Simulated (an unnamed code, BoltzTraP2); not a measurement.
# Band extrema and thermoelectric coefficients of RaF2

Wanted: the gap, valleys, effective masses and constant-relaxation-time transport of RaF2.

Program: the unnamed code. Level of theory: DFT PBEsol, scalar-relativistic, plane waves, PAW. Results are calculated unless marked as measured.

The database entry behind the starting cell is an old determination (1936), so it need not match the best structure at ambient conditions.

**1. Starting point**

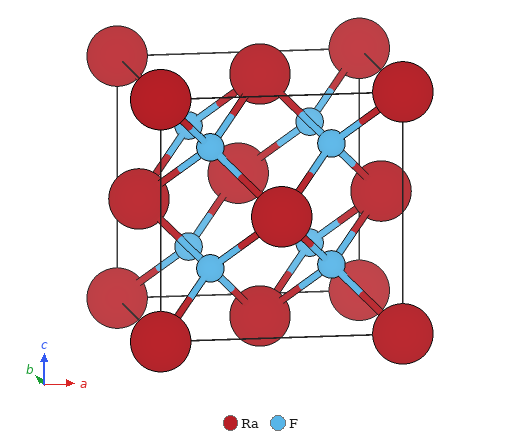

The cell as given, slightly off an axis (radium red, fluorine blue). This picture shows the conventional cell, with its axes. Some periodic images of atoms are drawn too.

**2. A first look on a coarse mesh**

A cheap first run: it tells metal from semiconductor and sets the mesh and the occupations of what follows.

input.yaml

```yaml
crystal:
  lattice:
    - [0.0, 3.184, 3.184]
    - [3.184, 0.0, 3.184]
    - [3.184, 3.184, 0.0]
  atoms:
    - { symbol: Ra, position: [0.0, 0.0, 0.0] }
    - { symbol: F, position: [0.25, 0.25, 0.25] }
    - { symbol: F, position: [0.75, 0.75, 0.75] }
kpoints:
  mp_grid: { grid: [6, 6, 6] }
hamiltonian:
  xc: pbesol
scf:
  occupations: { method: gaussian, width: 0.05 }
output:
  forces: true
  stress: true
  eigenvalues: true
```

Command:

```console
$ dft run input.yaml --threads 4 --pin off --max-ram 9216MiB --backend cpu --events-out ev --progress --plain --runs-dir out
```

Numbers of over 12 decimals in the logs are rounded to 6 here.

Output:

```text
Engine: dft, aarch64-unknown-linux-gnu
Pseudopotentials: kind: paw
Pseudopotential: Ra, paw, valence charge 20, recommended cutoff 540 eV (normal), Ra.paw
Pseudopotential: F, paw, valence charge 7, recommended cutoff 420 eV (normal), F.paw
Functional definition: PBEsol
  exchange = pbesol_x
  correlation = pbesol_c
Crystal: 3 atoms, lattice volume = 64.558 Å³
Basis set: ecut = 540 eV, 1837 PW (Γ), exchange–correlation on 80×80×80 points (8 copies of the dense FFT grid, shifted against one another)
Bands: 21, of which v1, the nominal top of the filled ones, is band 17 counted from 1 (16 counted from 0)
Symmetry: 48 space group operations
Space group: Fm-3m (ITA 225), of the structure as read, at distance tolerance 4.0e-5 Å
k-points: 16 of 216
Non-local potential: Ra, projectors of the file, l = 0: 3, l = 1: 3, l = 2: 3, l = 3: 3
Non-local potential: F, projectors of the file, l = 0: 2, l = 1: 2, l = 2: 1
PAW form: soft (Blöchl's): semilocal exchange-correlation on the pseudo side does not see the compensation charge
PAW frozen core: Ra, regenerated for the run's functional, and the local potential with it (the file was generated under x = pbe(κ = 0.804, μ = 0.219515), c = pbe(β = 0.066725))
PAW frozen core: F, regenerated for the run's functional, and the local potential with it (the file was generated under x = pbe(κ = 0.804, μ = 0.219515), c = pbe(β = 0.066725))
PAW one-centre angular grid: Ra, 590 points (default); XC on 64 Gauss nodes
PAW one-centre angular grid: F, 110 points (default); XC on 64 Gauss nodes
Initial density: superposition of atomic densities (chi_scale 0.1, normalization cell, long waves kept (reshape's long-wave potential 0.00 eV rms))
Initial wavefunctions: pseudopotential atomic-orbital guess
Functional: x = pbesol(κ = 0.804, μ = 0.123457), c = pbesol(β = 0.046)
SCF iter   1: F=—  HF=-16800.466273 eV  |F-HF|=—  |Δ(HF+E_count)|=         —  Δρ=2.34e-1  dr2=3.31e1  ethr=3.10e-3  ⟨swp⟩=9.8  Hψ=2264  notcnv=0
preconditioner: auto → none  [insulator: Δε(μ)=2.296 eV  Ē_g=12.792 eV  σ=0.050 eV  W_gap=1.00  n_scr=14 (ndim 8)  ℏωp=21.7 eV  f_vac=0.027  D(μ)=0.00/eV (n_scr^D=0)  ε∞_Penn≈3.9]
SCF iter   2: F=—  HF=-16797.099067 eV  |F-HF|=—  |Δ(HF+E_count)|=    3.37e0  Δρ=1.97e-1  dr2=1.60e1  ethr=3.10e-3  ⟨swp⟩=6.1  Hψ=1149  notcnv=0
SCF iter   3: F=—  HF=-16792.114795 eV  |F-HF|=—  |Δ(HF+E_count)|=    4.98e0  Δρ=3.14e-2  dr2=5.73e-1  ethr=3.10e-3  ⟨swp⟩=4.5  Hψ=906  notcnv=0
SCF iter   4: F=—  HF=-16792.065729 eV  |F-HF|=—  |Δ(HF+E_count)|=   4.91e-2  Δρ=1.65e-2  dr2=1.23e-1  ethr=1.69e-3  ⟨swp⟩=2.8  Hψ=721  notcnv=0
SCF iter   5: F=—  HF=-16792.040327 eV  |F-HF|=—  |Δ(HF+E_count)|=   2.54e-2  Δρ=1.41e-3  dr2=1.21e-3  ethr=3.62e-4  ⟨swp⟩=3.1  Hψ=646  notcnv=0
SCF iter   6: F=—  HF=-16792.041495 eV  |F-HF|=—  |Δ(HF+E_count)|=   1.17e-3  Δρ=3.10e-4  dr2=4.52e-5  ethr=3.56e-6  ⟨swp⟩=2.0  Hψ=570  notcnv=0
SCF iter   7: F=—  HF=-16792.041593 eV  |F-HF|=—  |Δ(HF+E_count)|=   9.85e-5  Δρ=5.82e-5  dr2=2.45e-6  ethr=1.33e-7  ⟨swp⟩=2.0  Hψ=478  notcnv=0
SCF iter   8: F=—  HF=-16792.041594 eV  |F-HF|=—  |Δ(HF+E_count)|=   5.23e-7  Δρ=2.67e-5  dr2=4.81e-7  ethr=7.20e-9  ⟨swp⟩=2.2  Hψ=468  notcnv=0
SCF iter   9: F=-16792.041594 eV  HF=-16792.041594 eV  |F-HF|=7.62e-9  |Δ(HF+E_count)|=   8.88e-8  Δρ=3.60e-6  dr2=1.04e-8  ethr=2.94e-10  ⟨swp⟩=9.4  Hψ=1994  notcnv=0
SCF 1 converged in 9 iterations: F = -16792.041594 eV  dr2 = 1.04e-8
  greatest PAW one-centre occupation: 0.994 electrons in one spin orbital (limit 2), on the Ra atom at site 0 (counted from 0), in its partial waves of l = 2
SCF converged after 9 iterations
Free energy (F): -16792.041594 eV
Harris-Foulkes:  -16792.041594 eV  (|F-HF|=7.62e-9)
Internal energy: -16792.041594 eV  (E = F + TS)
E sigma→0 (E₀):  -16792.041594 eV
Fermi energy:    7.623020 eV
--- Per-component energies (eV) ---
  E_band       = -599.301599
  E_kinetic    = 738.707426
  E_local      = -4094.707365  (includes V_loc(G=0)·N_el)
  E_nonlocal   = 636.222294
  E_hartree    = 1537.419173
  E_xc         = -752.977138
  E_vxc        = -400.772418  (∫ρ·V_xc dr)
  E_paw        = -11647.007379  (= ΣΔE_a)
  E_vpaw       = -553.587822  (= ΣTr[D̂ρ^β])
  E_aug_tail   = 0.001364  (compensation charges beyond the density's cutoff)
  E_ewald      = -3210.003068
  E_core_change = 0.303100  (= ΣΔE_core)
  E_smearing   = -0.000000  (= −TS)
  E_closure    = 0.000000  (closes the sum)
  Σ components = -16792.041594   (vs F -16792.041594, Δ=0.00e0)
--- Forces (eV/Å), atoms counted from 1 ---
  atom   1  Ra    -0.00000000     0.00000000     0.00000000
  atom   2  F     -0.00000000    -0.00000000     0.00000000
  atom   3  F     -0.00000000    -0.00000000    -0.00000000
  max |Σ_I F_I| component: 3.24e-17 eV/Å
--- Stress (GPa, compression-positive) ---
       -0.961543       0.000000       0.000000
        0.000000      -0.961543       0.000000
       -0.000000       0.000000      -0.961543
  P = ⅓ Tr σ = -0.9615 GPa (-9.615 kbar)
--- Band table (eV; the first three rows and the last of 16) ---
  k-point 0: bands = [... 13 lower, 3.1844, 4.4929, 4.4929, 4.4929, 10.6068, 14.3775, 14.3775, 16.4906]
  k-point 1: bands = [... 13 lower, 3.4772, 4.2961, 4.4854, 4.4854, 11.2816, 14.2843, 14.2843, 16.0759]
  k-point 2: bands = [... 13 lower, 3.9366, 4.1173, 4.5018, 4.5018, 12.5993, 14.1957, 14.1957, 14.9489]
  k-point 15: bands = [... 13 lower, 4.2837, 4.3144, 4.3769, 4.4454, 12.0357, 14.3666, 15.1077, 15.6390]
```

The job ended after 1.1 s (4 threads of Arm Neoverse V1, shared host; peak memory 0.43 GiB).

Numbers from this step:

| Property | Result |
| --- | --- |
| free energy | -16792.0416 eV |
| pressure | -0.9615 GPa |
| energy per atom | -5597.3472 eV |
| volume per atom | 21.52 Å³/atom |
| VBM k | 0.1667, 0.3333, -0.5 |
| CBM k | 0, 0, 0 |
| gap on the ground-state mesh | 5.969 eV |
| direct gap on the ground-state mesh | 6.114 eV |

The cell starts near rest (-1.0 GPa), and the mesh shows a gap of 5.97 eV.

**3. Run at the given cell**

The cell keeps its given size, so that the results do not carry the functional's error in volume. Symmetry or small forces leave the ions in place.

input.yaml, the sections that differ from step 2:

```yaml
scf:
  occupations: { method: gaussian, width: 0.02 }
output:
  forces: true
  stress: true
  eigenvalues: true
  populations: true
  write_density: true
  write_potential: true
  elf: true
  volumetric_format: npy
# crystal, kpoints, hamiltonian: as in step 2
```

Output:

```text
[...]
Crystal: 3 atoms, lattice volume = 64.558 Å³
Basis set: ecut = 540 eV, 1837 PW (Γ), exchange–correlation on 80×80×80 points (8 copies of the dense FFT grid, shifted against one another)
Bands: 21, of which v1, the nominal top of the filled ones, is band 17 counted from 1 (16 counted from 0)
Symmetry: 48 space group operations
[...]
k-points: 16 of 216
[...]
SCF iter   1: F=—  HF=-16800.466238 eV  |F-HF|=—  |Δ(HF+E_count)|=         —  Δρ=2.34e-1  dr2=3.31e1  ethr=3.10e-3  ⟨swp⟩=10.1  Hψ=2319  notcnv=0
[...]
SCF iter   9: F=-16792.041594 eV  HF=-16792.041594 eV  |F-HF|=6.85e-9  |Δ(HF+E_count)|=   8.59e-8  Δρ=3.39e-6  dr2=9.51e-9  ethr=2.94e-10  ⟨swp⟩=12.9  Hψ=2961  notcnv=0
SCF 1 converged in 9 iterations: F = -16792.041594 eV  dr2 = 9.51e-9
[...]
SCF converged after 9 iterations
Free energy (F): -16792.041594 eV
[...]
Internal energy: -16792.041594 eV  (E = F + TS)
E sigma→0 (E₀):  -16792.041594 eV
Fermi energy:    7.622464 eV
[...]
--- Stress (GPa, compression-positive) ---
       -0.961550      -0.000000       0.000000
        0.000000      -0.961550      -0.000000
       -0.000000      -0.000000      -0.961550
  P = ⅓ Tr σ = -0.9616 GPa (-9.616 kbar)
--- Band table (eV; the first three rows and the last of 16) ---
  k-point 0: bands = [... 13 lower, 3.1844, 4.4929, 4.4929, 4.4929, 10.6068, 14.3775, 14.3775, 16.4906]
  k-point 1: bands = [... 13 lower, 3.4772, 4.2961, 4.4854, 4.4854, 11.2816, 14.2843, 14.2843, 16.0759]
  k-point 2: bands = [... 13 lower, 3.9366, 4.1173, 4.5018, 4.5018, 12.5993, 14.1957, 14.1957, 14.9489]
  k-point 15: bands = [... 13 lower, 4.2837, 4.3144, 4.3769, 4.4454, 12.0357, 14.3666, 15.1077, 15.6390]
--- Löwdin populations: 3 sites ---
  site symbol       q [e]
     0     Ra     18.2139
     1      F      7.7825
     2      F      7.7825
  spilling = 0.006500 (of n_electrons = 34.000000)
```

It took 1.3 s on 4 threads; peak memory 0.44 GiB; 4.4 s of CPU time.

This step gave:

```yaml
pressure: -0.9616 GPa
```

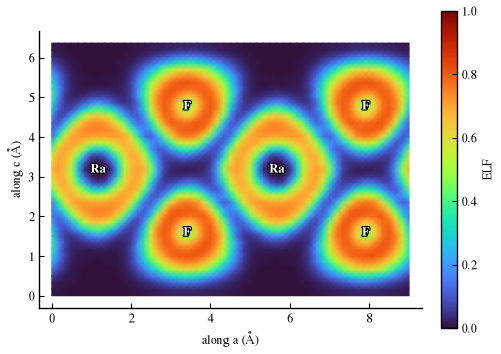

ELF in the ac plane of a cell with a along [110], b along [-110] and c along [001] of the cube at fractional y = 0.000, with atoms of Ra and F within 0.2 Å of it. It is the smooth field of the valence electrons, not physical close to the nuclei. The map starts off the cell's origin, so that atoms lie inside it.

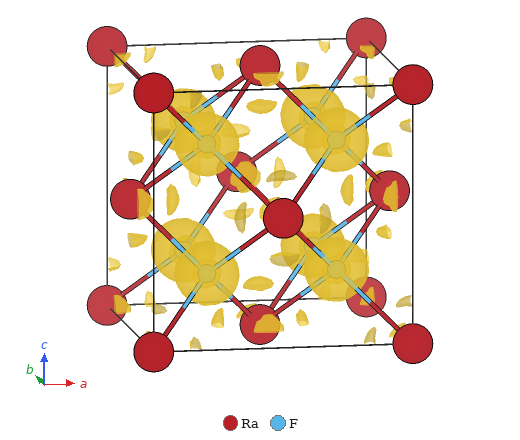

Surface of ELF = 0.73.

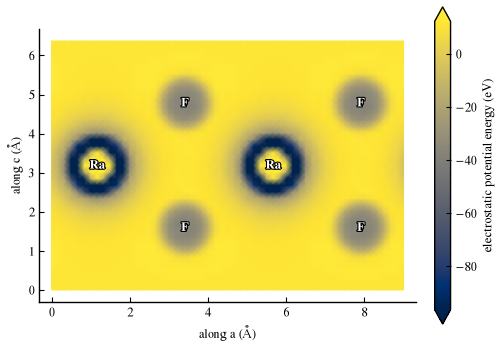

Electrostatic potential energy in the ac plane of a cell with a along [110], b along [-110] and c along [001] of the cube at fractional y = 0.000, with atoms of Ra and F within 0.2 Å of it. With pseudopotentials it is smooth inside the atoms' cores, unlike the true potential. The map starts off the cell's origin, so that atoms lie inside it.

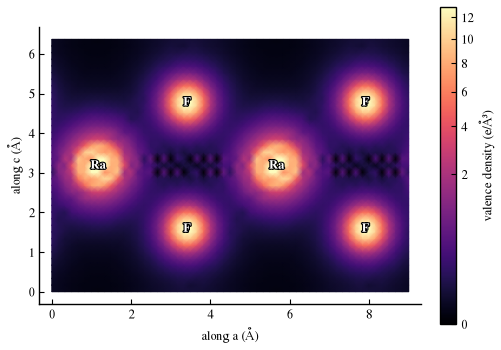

Valence density in the ac plane of a cell with a along [110], b along [-110] and c along [001] of the cube at fractional y = 0.000, with atoms of Ra and F within 0.2 Å of it. It is the smooth field of the valence electrons, not physical close to the nuclei. The map starts off the cell's origin, so that atoms lie inside it. The colour scale is stretched toward low values.

The run ends at a pressure of -0.96 GPa.

**4. Band mesh and path**

A mesh of 16×16×16 points at fixed density shows where the extrema lie and feeds the interpolation.

input.yaml, the sections that differ from step 3:

```yaml
kpoints:
  mp_grid: { grid: [6, 6, 6] }
  band_path:
    path:
      - [[0.0, 0.0, 0.0], [0.5, 0.0, 0.5], [0.625, 0.25, 0.625]]
      - [[0.375, 0.375, 0.75], [0.0, 0.0, 0.0], [0.5, 0.5, 0.5], [0.5, 0.25, 0.75], [0.5, 0.0, 0.5]]
    npoints: 8
scf:
  occupations: { method: gaussian, width: 0.01 }
  n_extra_bands: 9
output:
  eigenvalues: true
  boltztrap: { nscf_kmesh: [16, 16, 16] }
checkpoint:
  read: start.run
  write: ck
  compress: false
  write_wavefunctions: false
  write_every: 100000
# crystal, hamiltonian: as in step 3
```

Output:

```text
Warning: checkpoint.read: basis.xc_grid differs: saved 2, current 1 (points along each axis for each point of the dense box; where the key is left out runs that use forces, runs that use the stress, dielectric runs by a finite field, finite-displacement phonons, runs of phonons.displacement_patterns under a GGA or a meta-GGA, phonons by method: dfpt, dielectric runs by the response, runs on support functions, runs on [...]
[...]
Crystal: 3 atoms, lattice volume = 64.558 Å³
Basis set: ecut = 540 eV, 1837 PW (Γ)
Bands: 26, of which v1, the nominal top of the filled ones, is band 17 counted from 1 (16 counted from 0)
Symmetry: 48 space group operations
[...]
k-points: 16 of 216
[...]
iter 1 solved again at ethr=7.10e-7 eV; its pass at ethr=3.10e-3 eV (dr2=2.41e-4 eV) is discarded
SCF iter   1: F=—  HF=-16792.041652 eV  |F-HF|=—  |Δ(HF+E_count)|=         —  Δρ=2.97e-6  dr2=7.20e-9  ethr=7.10e-7  ⟨swp⟩=3.7  Hψ=3622  notcnv=0
eigensolver tolerance schedule: the retry pair's looser diagonalisation over-reported the residual by 33526.40 of it (diagonalisation noise at an unbounded share of the residual, at the tolerance the schedule requests for it); recorded, not acted on — ethr = c·dr2/N_el stays at c = 1.0e-1
[...]
SCF iter   2: F=—  HF=-16792.041653 eV  |F-HF|=—  |Δ(HF+E_count)|=   9.20e-7  Δρ=2.35e-6  dr2=1.31e-9  ethr=2.12e-11  ⟨swp⟩=6.2  Hψ=1754  notcnv=0
SCF iter   3: F=-16792.041653 eV  HF=-16792.041653 eV  |F-HF|=4.37e-11  |Δ(HF+E_count)|=  2.15e-10  Δρ=6.03e-7  dr2=2.77e-10  ethr=3.84e-12  ⟨swp⟩=1.0  Hψ=1072  notcnv=0
SCF 1 converged in 3 iterations: F = -16792.041653 eV  dr2 = 2.77e-10
[...]
NSCF: frozen V_eff on 50 k-points
[...]
SCF converged after 3 iterations
Free energy (F): -16792.041653 eV
[...]
Internal energy: -16792.041653 eV  (E = F + TS)
E sigma→0 (E₀):  -16792.041653 eV
Fermi energy:    7.622459 eV
[...]
--- Band table (eV; the first three rows and the last of 16) ---
  k-point 0: bands = [... 13 lower, 3.1845, 4.4930, 4.4930, 4.4930, 10.6069, 14.3775, 14.3775, 16.4907, ... 5 higher]
  k-point 1: bands = [... 13 lower, 3.4773, 4.2962, 4.4855, 4.4855, 11.2816, 14.2844, 14.2844, 16.0760, ... 5 higher]
  k-point 2: bands = [... 13 lower, 3.9367, 4.1174, 4.5019, 4.5019, 12.5994, 14.1958, 14.1958, 14.9489, ... 5 higher]
  k-point 15: bands = [... 13 lower, 4.2838, 4.3145, 4.3770, 4.4455, 12.0357, 14.3666, 15.1077, 15.6390, ... 5 higher]
```

It took 4.6 s on 4 threads; peak memory 0.49 GiB; 17 s of CPU time.

Numbers from this step:

* free energy: -16792.0417 eV

The electronic bands at the labelled points (eV, zero at the Fermi level of the run; v1 is the highest filled band, c1 the lowest empty one):

```
    point     v4     v3     v2     v1    c1    c2    c3    c4
        Γ  -4.44  -3.13  -3.13  -3.13  2.98  6.75  6.75  8.87
        X  -3.42  -3.28  -3.09  -3.09  4.23  6.30  8.65  9.56
        U  -3.33  -3.32  -3.18  -3.15  4.50  6.66  7.41  8.19
jump to K  -3.33  -3.32  -3.18  -3.15  4.50  6.66  7.41  8.19
        Γ  -4.44  -3.13  -3.13  -3.13  2.98  6.75  6.75  8.87
        L  -3.77  -3.25  -3.09  -3.09  5.92  6.25  6.56  6.56
        W  -3.33  -3.31  -3.26  -3.26  4.49  7.21  7.29  7.29
        X  -3.42  -3.28  -3.09  -3.09  4.23  6.30  8.65  9.56
```

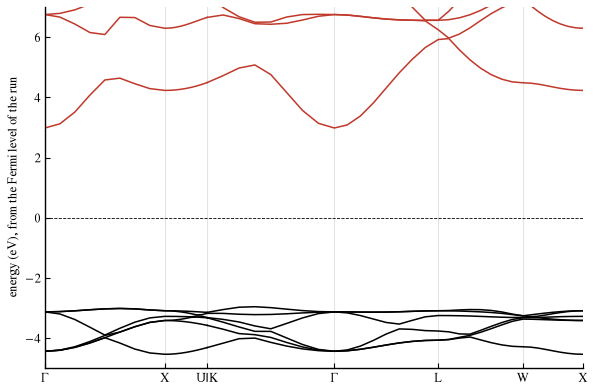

Electronic bands along the path; lines of filled and empty bands in two colours.

On this path the gap is indirect, 5.94 eV, with the valence top between K and Γ and the conduction bottom at Γ. The least direct gap is 6.11 eV.

**5. Search between mesh points**

An extremum need not lie on a mesh point. Small steps around each candidate give slope and curvature, and a Newton step moves towards the true extremum.

input.yaml, the sections that differ from step 4:

```yaml
kpoints:
  mp_grid: { grid: [6, 6, 6] }
output:
  eigenvalues: true
  eigenstates:
    kpoints:
      - [0.0, 0.25, -0.25]
      - [0.0, 0.277063294, -0.222936706]
      - [0.027063294, 0.25, -0.222936706]
      - [0.027063294, 0.277063294, -0.25]
      - [0.019136639, 0.269136639, -0.211726723]
      - [-0.019136639, 0.269136639, -0.25]
      - [0.019136639, 0.288273277, -0.230863361]
      - [-0.019136639, 0.25, -0.230863361]
      - [0.038273277, 0.269136639, -0.230863361]
      - [0.0, 0.230863361, -0.230863361]
      - [0.0, 0.222936706, -0.277063294]
      - [-0.027063294, 0.25, -0.277063294]
      - [-0.027063294, 0.222936706, -0.25]
      - [-0.019136639, 0.230863361, -0.288273277]
      - [0.019136639, 0.230863361, -0.25]
      - [-0.019136639, 0.211726723, -0.269136639]
      - [0.019136639, 0.25, -0.269136639]
      - [-0.038273277, 0.230863361, -0.269136639]
      - [0.0, 0.269136639, -0.269136639]
# crystal, hamiltonian, scf, checkpoint: as in step 4
```

Output:

```text
[...]
Crystal: 3 atoms, lattice volume = 64.558 Å³
Basis set: ecut = 540 eV, 1837 PW (Γ)
Bands: 26, of which v1, the nominal top of the filled ones, is band 17 counted from 1 (16 counted from 0)
Symmetry: 48 space group operations
[...]
k-points: 16 of 216
[...]
SCF iter   3: F=-16792.041653 eV  HF=-16792.041653 eV  |F-HF|=4.37e-11  |Δ(HF+E_count)|=  2.15e-10  Δρ=6.03e-7  dr2=2.77e-10  ethr=3.84e-12  ⟨swp⟩=1.0  Hψ=1072  notcnv=0
SCF 1 converged in 3 iterations: F = -16792.041653 eV  dr2 = 2.77e-10
[...]
SCF converged after 3 iterations
Free energy (F): -16792.041653 eV
[...]
Internal energy: -16792.041653 eV  (E = F + TS)
E sigma→0 (E₀):  -16792.041653 eV
Fermi energy:    7.622459 eV
[...]
--- Band table (eV; the first three rows and the last of 16) ---
  k-point 0: bands = [... 13 lower, 3.1845, 4.4930, 4.4930, 4.4930, 10.6069, 14.3775, 14.3775, 16.4907, ... 5 higher]
  k-point 1: bands = [... 13 lower, 3.4773, 4.2962, 4.4855, 4.4855, 11.2816, 14.2844, 14.2844, 16.0760, ... 5 higher]
  k-point 2: bands = [... 13 lower, 3.9367, 4.1174, 4.5019, 4.5019, 12.5994, 14.1958, 14.1958, 14.9489, ... 5 higher]
  k-point 15: bands = [... 13 lower, 4.2838, 4.3145, 4.3770, 4.4455, 12.0357, 14.3666, 15.1077, 15.6390, ... 5 higher]
```

The job ended after 1.2 s (4 threads; peak memory 0.42 GiB; 3.9 s of CPU time).

**6. Search between mesh points**

input.yaml, the sections that differ from step 5:

```yaml
output:
  eigenvalues: true
  eigenstates:
    kpoints:
      - [0.0, 0.244024188, -0.244024188]
      - [0.0, 0.253045286, -0.23500309]
      - [0.009021098, 0.244024188, -0.23500309]
      - [0.009021098, 0.253045286, -0.244024188]
      - [0.00637888, 0.250403067, -0.231266428]
      - [-0.00637888, 0.250403067, -0.244024188]
      - [0.00637888, 0.256781947, -0.237645308]
      - [-0.00637888, 0.244024188, -0.237645308]
      - [0.012757759, 0.250403067, -0.237645308]
      - [0.0, 0.237645308, -0.237645308]
      - [0.0, 0.23500309, -0.253045286]
      - [-0.009021098, 0.244024188, -0.253045286]
      - [-0.009021098, 0.23500309, -0.244024188]
      - [-0.00637888, 0.237645308, -0.256781947]
      - [0.00637888, 0.237645308, -0.244024188]
      - [-0.00637888, 0.231266428, -0.250403067]
      - [0.00637888, 0.244024188, -0.250403067]
      - [-0.012757759, 0.237645308, -0.250403067]
      - [0.0, 0.250403067, -0.250403067]
# crystal, kpoints, hamiltonian, scf, checkpoint: as in step 5
```

Output:

```text
[...]
Crystal: 3 atoms, lattice volume = 64.558 Å³
Basis set: ecut = 540 eV, 1837 PW (Γ)
Bands: 26, of which v1, the nominal top of the filled ones, is band 17 counted from 1 (16 counted from 0)
Symmetry: 48 space group operations
[...]
k-points: 16 of 216
[...]
--- Band table (eV; the first three rows and the last of 16) ---
  k-point 0: bands = [... 13 lower, 3.1845, 4.4930, 4.4930, 4.4930, 10.6069, 14.3775, 14.3775, 16.4907, ... 5 higher]
  k-point 1: bands = [... 13 lower, 3.4773, 4.2962, 4.4855, 4.4855, 11.2816, 14.2844, 14.2844, 16.0760, ... 5 higher]
  k-point 2: bands = [... 13 lower, 3.9367, 4.1174, 4.5019, 4.5019, 12.5994, 14.1958, 14.1958, 14.9489, ... 5 higher]
  k-point 15: bands = [... 13 lower, 4.2838, 4.3145, 4.3770, 4.4455, 12.0357, 14.3666, 15.1077, 15.6390, ... 5 higher]
[key lines of the parts left out:]
SCF converged after 3 iterations
Free energy (F): -16792.041653 eV
Fermi energy:    7.622459 eV
```

Elapsed: 1.2 s, on 4 threads; peak memory 0.42 GiB; 3.9 s of CPU time.

(Continued in part 2 of 2.)

[Launcher and loader lines and one remark on files are left out of these logs.]

[Logs are printed without paths, hosts, clocks, repeated set-up lines and the standing remarks that a program may print on its own settings, such as how far it seeks lower states.]

[Hosts, paths, dates, database ids (printed as entryN), source tags and the programs' standing remarks are cut or masked in the printed files.]
